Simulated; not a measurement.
# A series of single points on Al2O3

System: Al2O3 (5 atoms in the cell).
Method: DFT PBEsol, scalar-relativistic, plane waves, PAW, PAW set soft_1, no spin polarisation.

The 5 runs differ only in the geometry, by a strain of the cell at fixed fractional positions. Against run 3, the strain is εxx = 0.87 η, εyy = 0.87 η and εzz = η. The structure derives from a Materials Project entry.

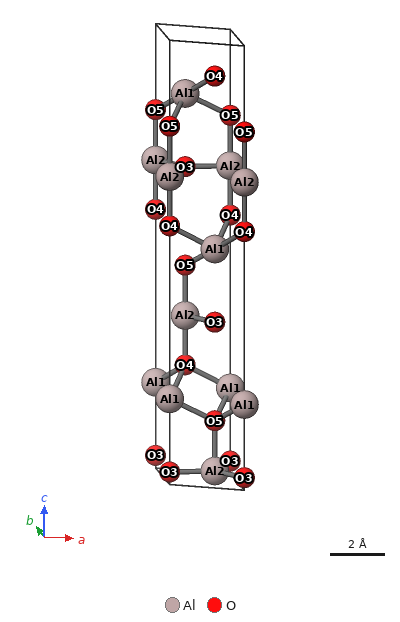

Figure 1. The structure of run 3 (ball-and-stick view of the cell 3 times as large as that of the calculation, set on its symmetry axes, seen slightly off an axis; atoms are numbered from 1 in the order of the input).

## Input of run 3
```yaml
crystal:
  lattice:
    - [1.4815, 0.8553444238, 5.6580333333]
    - [-1.4815, 0.8553444238, 5.6580333333]
    - [0.0, -1.7106888476, 5.6580333333]
  atoms:
    - { symbol: Al, position: [0.8070662345, 0.8070662345, 0.8070662345] }
    - { symbol: Al, position: [0.3067220637, 0.3067220637, 0.3067220637] }
    - { symbol: O, position: [0.9717869623, 0.9717869623, 0.9717869623] }
    - { symbol: O, position: [0.4178883852, 0.4178883852, 0.4178883852] }
    - { symbol: O, position: [0.1935353343, 0.1935353343, 0.1935353343] }
basis:
  ecutwfc: 520.0
kpoints:
  mp_grid: { grid: [9, 9, 9] }
hamiltonian:
  xc: pbesol
  pseudopotentials: { kind: paw, paw: { folder: soft_1 } }
scf:
  occupations: { method: gaussian, width: 0.05 }
output:
  forces: true
  stress: true
  eigenvalues: true
```

Command:
```bash
dft run input.yaml --threads 1 --pin off --max-ram 2048MiB --backend cpu --events-out ev --progress --plain --runs-dir out
```

Run 2 differs from it as follows:
```diff
-    - [1.4815, 0.8553444238, 5.6580333333]
-    - [-1.4815, 0.8553444238, 5.6580333333]
-    - [0.0, -1.7106888476, 5.6580333333]
+    - [1.4287, 0.8248603296, 5.4271]
+    - [-1.4287, 0.8248603296, 5.4271]
+    - [0.0, -1.6497206592, 5.4271]
```

## Results, with one run withheld

| run | strain parameter η (%) | free energy per atom, from the lowest run given (meV) | pressure (GPa) | gap on the mesh (eV) |
| --- | --- | --- | --- | --- |
| 1 | −6.1224 | 364.62 | 79.89 | 6.08 |
| 2 | −4.0832 | ? | ? | ? |
| 3 | 0.0000 | 2.06 | 13.82 | 4.55 |
| 4 | 4.0811 | 0.00 | −10.91 | 3.62 |
| 5 | 6.1227 | 50.49 | −19.41 | 3.19 |

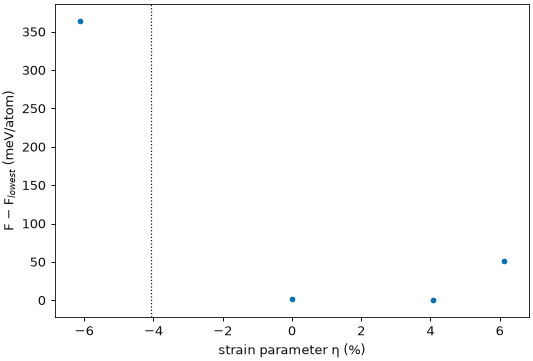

Figure 2. Free energy per atom of the runs given; the dotted line marks run 2.

Fit the runs given and predict run 2.

A quadratic polynomial in the coordinate, fitted to the 4 runs given, misses them by at most 6.96 meV per atom. With x = η − 1.0204, it reads F = −14.223 − 14.215 x + 5.4202 x² (meV per atom). At run 2 it gives 199.50 meV per atom, and the run itself gives 185.21. The fit has its minimum at η = 2.3317 %. So low a polynomial doesn't follow these energies more closely. The gap on the mesh goes, without turning, from 6.08 eV in run 1 to 3.19 eV in run 5; run 2 has 5.56 eV. These are gaps of this functional on this mesh, which can miss the band edges; they aren't the measured gap.

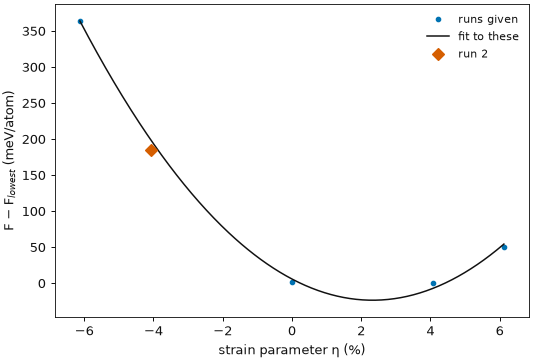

Figure 3. The fit and the withheld run.

## Output, shortened to warnings, some set-up lines, iterations and results (run 2)
```
Warning: [file] the record states the generating functional pbe (its physics header spells it `PBE`), which answers neither for hamiltonian.xc's functional nor for the pbesol family's — results may be inconsistent (PPs are generated against a specific XC)
Warning: [file] the record states the generating functional pbe (its physics header spells it `PBE`), which answers neither for hamiltonian.xc's functional nor for the pbesol family's — results may be inconsistent (PPs are generated against a specific XC)
Basis set: ecut = 520 eV, 1011 PW (Γ), FFT grids on a1−a3, a2−a3, a3, exchange–correlation on 48×48×90 points (8 copies of the dense FFT grid, shifted against one another)
Symmetry: 6 space group operations
k-points: 85 of 729 (time reversal used)
Initial density: superposition of atomic densities (chi_scale 0.1, normalization cell, long waves kept (reshape's long-wave potential 0.01 eV rms))
[...]
SCF iter   1: F=—  HF=-2740.518069 eV  |F-HF|=—  |Δ(HF+E_count)|=         —  Δρ=1.55e-1  dr2=8.13e0  ethr=3.10e-3  ⟨swp⟩=6.0  Hψ=8336  notcnv=0
SCF iter   2: F=—  HF=-2738.118242 eV  |F-HF|=—  |Δ(HF+E_count)|=    2.40e0  Δρ=6.73e-2  dr2=6.52e-1  ethr=3.10e-3  ⟨swp⟩=3.1  Hψ=3886  notcnv=0  defer=85
SCF iter   3: F=—  HF=-2737.913966 eV  |F-HF|=—  |Δ(HF+E_count)|=   2.04e-1  Δρ=2.13e-2  dr2=8.17e-2  ethr=2.72e-3  ⟨swp⟩=2.5  Hψ=3163  notcnv=0  defer=85
SCF iter   4: F=—  HF=-2737.899968 eV  |F-HF|=—  |Δ(HF+E_count)|=   1.40e-2  Δρ=2.03e-3  dr2=1.54e-3  ethr=3.40e-4  ⟨swp⟩=2.0  Hψ=1790  notcnv=0  defer=85
SCF iter   5: F=—  HF=-2737.899747 eV  |F-HF|=—  |Δ(HF+E_count)|=   2.22e-4  Δρ=5.98e-4  dr2=6.08e-5  ethr=6.41e-6  ⟨swp⟩=2.0  Hψ=2050  notcnv=0
SCF iter   6: F=—  HF=-2737.899784 eV  |F-HF|=—  |Δ(HF+E_count)|=   3.75e-5  Δρ=3.08e-4  dr2=2.19e-5  ethr=2.53e-7  ⟨swp⟩=2.0  Hψ=2349  notcnv=0
SCF iter   7: F=—  HF=-2737.899781 eV  |F-HF|=—  |Δ(HF+E_count)|=   3.51e-6  Δρ=4.31e-5  dr2=2.68e-7  ethr=9.13e-8  ⟨swp⟩=2.3  Hψ=2155  notcnv=0
SCF iter   8: F=-2737.899781 eV  HF=-2737.899781 eV  |F-HF|=1.08e-8  |Δ(HF+E_count)|=   1.67e-7  Δρ=1.14e-5  dr2=1.77e-8  ethr=4.17e-10  ⟨swp⟩=5.5  Hψ=6742  notcnv=0
SCF 1 converged in 8 iterations: F = -2737.899781 eV  dr2 = 1.77e-8
SCF converged after 8 iterations
Free energy (F): -2737.899781 eV
Harris-Foulkes:  -2737.899781 eV  (|F-HF|=1.08e-8)
Internal energy: -2737.899781 eV  (E = F + TS)
E sigma→0 (E₀):  -2737.899781 eV
Fermi energy:    12.741481 eV
--- Per-component energies (eV) ---
  E_band       = 55.626998
  E_kinetic    = 584.232859
  E_local      = -946.262570  (includes V_loc(G=0)·N_el)
  E_nonlocal   = 182.188754
  E_hartree    = 361.333835
  E_xc         = -296.440652
  E_vxc        = -343.270509  (∫ρ·V_xc dr)
  E_paw        = -1390.372635  (= ΣΔE_a)
  E_vpaw       = -143.929994  (= ΣTr[D̂ρ^β])
  E_aug_tail   = 0.000668  (compensation charges beyond the density's cutoff)
  E_ewald      = -1232.724182
  E_core_change = 0.144142  (= ΣΔE_core)
  E_smearing   = -0.000000  (= −TS)
  E_closure    = 0.000000  (closes the sum)
  Σ components = -2737.899781   (vs F -2737.899781, Δ=0.00e0)
--- Forces (eV/Å), atoms counted from 1 ---
  atom   1  Al     0.00000000    -0.00000000    -0.02521534
  atom   2  Al     0.00000000    -0.00000000    -0.10255449
  atom   3  O      0.00000000    -0.00000000    -0.03032564
  atom   4  O      0.00000000    -0.00000000    -0.25901296
  atom   5  O      0.00000000     0.00000000     0.41712318
  max |Σ_I F_I| component: 1.47e-5 eV/Å
--- Stress (GPa, compression-positive) ---
       54.487115       0.000000       0.000000
        0.000000      54.487115       0.000000
        0.000000       0.000000      49.813984
  P = ⅓ Tr σ = 52.9294 GPa (529.294 kbar)
```

Warnings of the run: the PAW datasets were made with another functional.

Cost: 5 timed runs behind this (PBEsol single point; inputs of 5 atoms) took 3.4 to 3.9 s of wall time each (median 3.6 s), on one thread of Intel Xeon 6975P-C (Granite Rapids). The hosts were shared, so the times are rough. The program was a development build.
